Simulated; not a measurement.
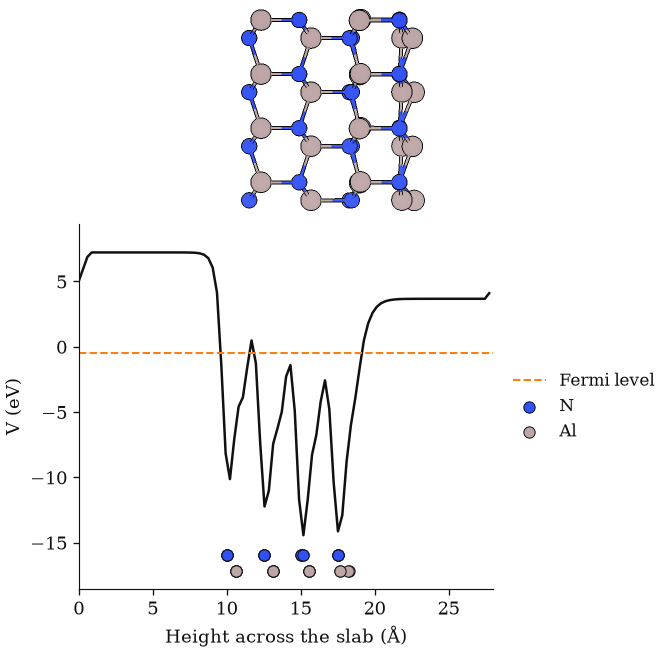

Plane-averaged electrostatic potential energy of an electron across the slab; circles at the bottom mark the heights of the atoms. The structure is drawn too.

The material is a (001) slab cut from AlN (P6_3mc), ended by Al above and N below, 32 atoms in the cell, the slab at its places in the relaxed adsorbed structure.

Computed with an electronic-structure code: DFT PBE+D3(BJ), scalar-relativistic, plane waves, PAW, no spin polarisation, 3×3×1 k mesh.

**Read off the work function of each face.**

The work function is 4.17 eV at the right face and 7.72 eV at the left.

**How thick are slab and vacuum?**

The outermost atoms are 8.2 Å apart, which leaves 19.8 Å of vacuum in a cell 28.0 Å high.

The atoms aren't at rest in this cell (largest force 3.0 eV/Å), so the relaxed material can differ.

Timing: the PBE+D3(BJ) single point behind this (32 atoms in its input) took 11 s (wall time) on 4 threads of Intel Xeon 6975P-C (Granite Rapids), with a peak memory of 1.9 GiB. The host was shared, and the program was a development build.
